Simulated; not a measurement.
# Structure of Ga₂S₃

Ga₂S₃ in the monoclinic space group Cc, with a = 11.123 Å, b = 6.394 Å, c = 7.004 Å and β = 121.0°. This is the relaxed structure, by PBEsol.

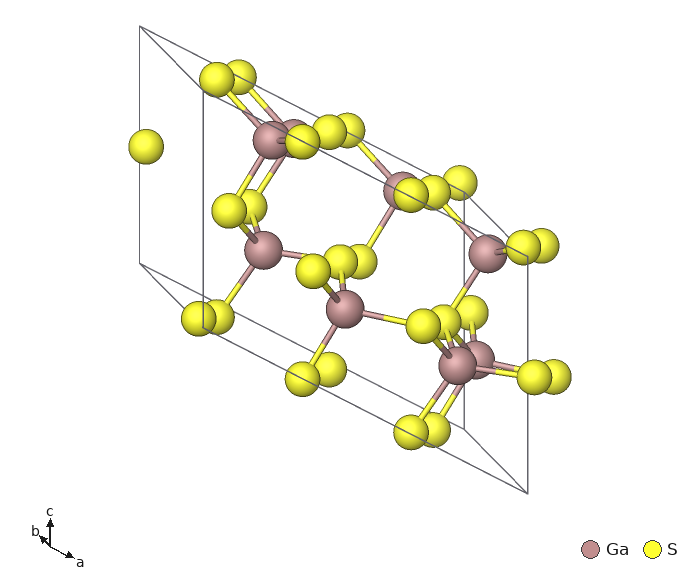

The frame is the conventional cell. Atoms beyond the cell are drawn where they complete the neighbours of those inside.

Each Ga has four S neighbours, 2.20–2.33 Å away, at the corners of a tetrahedron. The GaS₄ tetrahedra share corners with one another. Taken together, the bonds run through the whole crystal in three dimensions.

With 4 formula units in a cell of 427.0 Å³ the density is 3.67 g/cm³.

Cost of the run (cell relaxation, PBEsol, Ga2S3, 10 atoms, k-mesh 5×5×5, cutoff 420 eV): 61 s of wall time on 4 threads of Arm Neoverse V1, shared host.
